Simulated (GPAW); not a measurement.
# CdHOF (model structure) sheet: optical absorption

Wanted: the polarisability per area and the absorbance of a CdHOF (model structure) sheet. The structure is a model built here, which may or may not match a known phase. The cell given below was relaxed beforehand with the unnamed code.

Main program and level: GPAW 26.7.0; DFT, RPBE, plane-wave PAW (GPAW data sets), scalar-relativistic, RPA, optical limit.

**1. The starting structure**

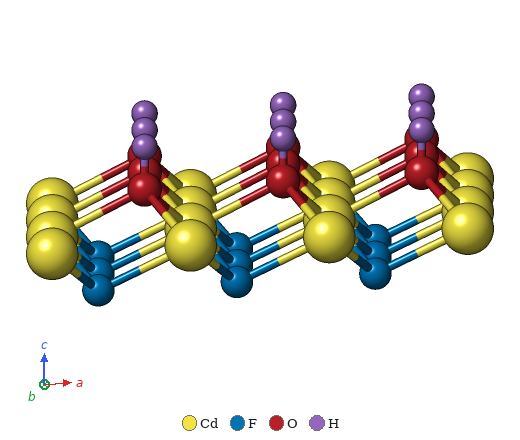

The cell as given, nearly edge on (cadmium yellow, fluorine blue, oxygen red, hydrogen purple). 3×3×1 cells are drawn. Some periodic images of atoms are drawn too.

The cell holds 4 atoms: 1 Cd, 1 F, 1 O and 1 H. Its edges and angles: a = 3.623 Å, b = 3.623 Å, c = 19.445 Å, α = 90.0°, β = 90.0°, γ = 60.0°. All Cl replaced by F in a single layer of CdHClO. Vacuum lies along c.

Coordinates:

```xyz
4
Lattice="3.6226 0.0000 0.0000 1.8113 3.1373 0.0000 0.0000 0.0000 19.4446" Properties=species:S:1:pos:R:3
Cd    3.6226    0.0000    9.2065
F     1.8113    1.0458    8.1858
O     3.6226    2.0915   10.2904
H     3.6226    2.0915   11.2588
```

**2. Bands for the response**

The response needs many more empty bands than the density does.

This step: DFT, RPBE, plane-wave PAW (GPAW data sets), scalar-relativistic, bands at fixed density (GPAW 26.7.0).

nscf.py reads:

```python
from ase.dft.bandgap import bandgap
from gpaw import GPAW, FermiDirac

calc = GPAW('gs.gpw').fixed_density(kpts={'size': (18, 18, 1), 'gamma': True}, nbands=35, convergence={'bands': 29},
                                    occupations=FermiDirac(0.001), txt='nscf.txt')
print('gap (eV)', bandgap(calc, output=None)[0])
print('direct gap (eV)', bandgap(calc, direct=True, output=None)[0])
calc.write('full.gpw', mode='all')
```

Command:

```console
$ OMP_NUM_THREADS=1 python nscf.py
```

Numbers of over 12 decimals in the logs are rounded to 6 here.

What it wrote:

```text
Diagonalizing LCAO Hamiltonian
Converting LCAO to pw mode
convergence criteria:
- Maximum integral of absolute [eigenst]ate change: 4e-08 eV^2 / valence electron
maximum number of iterations: 150

SCF iterations
|iter     |      energy | eigst |  dens |
|iter:   1||             | +2.82 |       |
|iter:   2||             | +1.55 |       |
|iter:   3||             | +0.36 |       |
|iter:   4||             | -1.02 |       |
|iter:   5||             | -2.38 |       |
|iter:   6||             | -3.55 |       |
|iter:   7||             | -4.63 |       |
|iter:   8||             | -5.70 |       |
|iter:   9||             | -6.66 |       |
|iter:  10||             | -7.48c|       |
SCF steps: 10
  __  _  _
 | _ |_)|_||  |
 |__||  | ||/\| - 26.7.0

Versions:
  Python: 3.12.14
  ASE:    3.29.0
  Numpy:  2.5.5
  Scipy:  1.18.1
  Libxc:  7.0.0

Input parameters:
  mode=PW(ecut=500.0),
  convergence={'bands': 29},
  gpts=array([ 20,  20, 105]),
  kpts=MonkhorstPack(size=(18, 18, 1), gamma=True),
  maxiter=150,
  nbands=35,
  occupations=Occupations(name='fermi-dirac', width=0.001, fixmagmom=False),
  parallel={},
  xc=XC(name='RPBE')

--- standard output ---
gap (eV) 2.800577
direct gap (eV) 2.800577
```

Wall time 3.5 min (1 thread of Arm Neoverse V2, shared host); peak memory 0.64 GiB.

This step gave:

| Property | Result |
| --- | --- |
| gap on the k-mesh | 2.801 eV |
| direct gap on the mesh | 2.801 eV |

**3. Dielectric function, RPA**

Local fields let the induced charge screen the field inside the cell, which as a rule lowers ε, most along directions where the density is uneven.

This step: DFT, RPBE, plane-wave PAW (GPAW data sets), scalar-relativistic, RPA, optical limit (GPAW 26.7.0).

df.py reads:

```python
from gpaw.response.df import DielectricFunction

df = DielectricFunction('full.gpw', frequencies={'type': 'nonlinear', 'domega0': 0.03, 'omega2': 8},
                        ecut=80,
                        eta=0.05,
                        nbands=29,
                        truncation='2D',
                        txt='df.txt')
for direction in ['x', 'z']:
    df.get_polarizability(xc='RPA', direction=direction, filename=f'df_{direction}.csv')
```

Command:

```console
$ OMP_NUM_THREADS=1 python df.py
```

What it wrote:

```text
Using integrator: PointIntegrator
NonLinearFrequencyDescriptor(from 0.000 to 38.307 eV, 429 points)
Nonperiodic BCs:  [False False  True]
Using integrator: PointIntegrator
NonLinearFrequencyDescriptor(from 0.000 to 38.307 eV, 429 points)
Nonperiodic BCs:  [False False  True]

Calculating chi0 body with:
    Ground state adapter containing:
    Number of spins: 1
    Number of kpoints: 324
    Number of irreducible kpoints: 91
    Number of completely occupied states: 13
    Number of partially occupied states: 13

    Linear response parametrization:
    q_c: [0.0, 0.0, 0.0]
    Number of frequency points: 429
    Planewave cutoff: 80.0
    Number of bands: 29
    Number of planewaves: 371
    Broadening (eta): 0.05

Integrating chi0 body.

Symmetries of q_c:
    Direct symmetries (Uq -> q): 2
    Indirect symmetries (TUq -> q): 2
In total 4 allowed symmetries.

91 groups of equivalent kpoints. 71.913580% reduction.

Integral kind: spectral function

Calculating chi0 optical extensions with:
    Ground state adapter containing:
    Number of spins: 1
    Number of kpoints: 324
    Number of irreducible kpoints: 91
    Number of completely occupied states: 13
    Number of partially occupied states: 13

    Linear response parametrization:
    Number of frequency points: 429
    Planewave cutoff: 80.0
    Number of bands: 29
    Number of planewaves: 371
    Broadening (eta): 0.05
Integrating chi0 head and wings.

Symmetries of q_c:
    Direct symmetries (Uq -> q): 2
    Indirect symmetries (TUq -> q): 2
In total 4 allowed symmetries.

91 groups of equivalent kpoints. 71.913580% reduction.

Integral kind: spectral function wings
```

It took 79 s on 1 thread; peak memory 3 GiB.

Numbers from this step:

| Quantity | Value |
| --- | --- |
| static polarisability along x | 0.6012 Å |

The absorbance of the free sheet, E ∥ x has structure finer than the step of the table below, so its rows give means over 0.25 eV, whole bins alone (the curve runs from 0 to 5.56 eV). Peaks (eV: height): 3.468: 0.927, 3.936: 1.03, 4.380: 2.31, 4.934: 2.91, 5.466: 2.43.

Sum at mesh points, not converged in k; values under the direct gap are tails of Lorentzian lines. Absorbance of the free sheet, E ∥ x against photon energy; means over each step:

```
photon energy (eV)  absorbance of the free sheet, E ∥ x (%)
              0.50                                   2.9e-4
              0.75                                   6.6e-4
              1.00                                  0.00124
              1.25                                  0.00209
              1.50                                  0.00334
              1.75                                  0.00524
              2.00                                  0.00838
              2.25                                   0.0145
              2.50                                   0.0318
              2.75                                    0.220
              3.00                                    0.601
              3.25                                    0.612
              3.50                                    0.700
              3.75                                    0.578
              4.00                                    0.777
              4.25                                     1.25
              4.50                                     1.93
              4.75                                     1.45
              5.00                                     2.15
              5.25                                     1.27
```

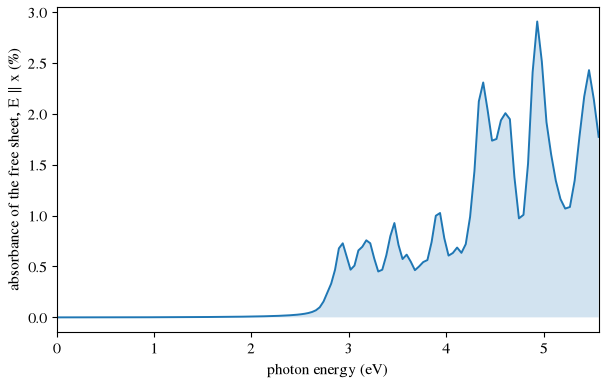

Absorbance of the free sheet, E ∥ x, plotted against photon energy.

The Im polarisability per area has structure finer than the step of the table below, so its rows give means over 0.25 eV, whole bins alone (the curve runs from 0 to 5.56 eV). Peaks (eV: height): E ∥ x 2.938: 0.392, 3.179: 0.377, 3.468: 0.424, 3.936: 0.413, 4.380: 0.847, 4.934: 0.953, 5.466: 0.716; E ∥ z 4.654: 0.0257, 5.029: 0.0357, 5.367: 0.0449.

Sum at mesh points, not converged in k; values under the direct gap are tails of Lorentzian lines. Table of Im polarisability per area by photon energy; means over each step:

```
photon energy (eV)  E ∥ x (Å)  E ∥ z (Å)
              0.25     4.3e-4     2.9e-5
              0.50     8.8e-4     5.8e-5
              0.75    0.00137     8.7e-5
              1.00    0.00194     1.2e-4
              1.25    0.00261     1.5e-4
              1.50    0.00348     1.8e-4
              1.75    0.00468     2.2e-4
              2.00    0.00655     2.6e-4
              2.25     0.0100     3.0e-4
              2.50     0.0198     3.5e-4
              2.75      0.124     4.1e-4
              3.00      0.317     4.9e-4
              3.25      0.299     5.9e-4
              3.50      0.317     7.1e-4
              3.75      0.243     8.9e-4
              4.00      0.309    0.00126
              4.25      0.465    0.00288
              4.50      0.688     0.0105
              4.75      0.487     0.0195
              5.00      0.694     0.0310
              5.25      0.384     0.0282
```

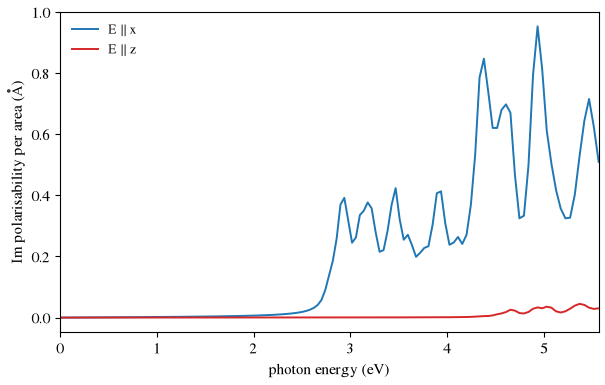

Im polarisability per area against photon energy.

**4. What came out**

```json
{
 "static polarisability along x": "0.601 Å"
}
```

**Reading.** At this level (RPBE, RPA) the CdHOF sheet has a static in-plane polarisability of 0.60 Å and absorbs 0.0 % of green light at normal incidence. On the mesh the gap is 2.80 eV and the least direct gap 2.80 eV. Excitons and phonon-assisted transitions are missing; RPBE gaps are as a rule too small, which pulls the onset down and the polarisability up. The curves end at 6 eV, about where the summed bands run out. GPAW gives the polarisability directly, with the Coulomb interaction cut off across the sheet. In this version of GPAW the matrix elements of the optical limit are incomplete, which can lower ε − 1 by up to a tenth where first-row anions or d states rule, and shift it by more in d metals. The sum runs over mesh points 0.11 Å⁻¹ apart with no interpolation, so peaks are partly noise of the mesh and static values carry its error. Besides steps told in other documents, this task had 1 run with a known fault of program or setting; those not told in a step above aren't shown.

[Machine, clock and banner lines and Python warnings are left out of the logs.]

[Logs are printed without paths, hosts, clocks, repeated set-up lines and the standing remarks that a program may print on its own settings, such as how far it seeks lower states.]

[Hosts, paths, dates, database ids (printed as entryN), source tags and the programs' standing remarks are cut or masked in the printed files.]
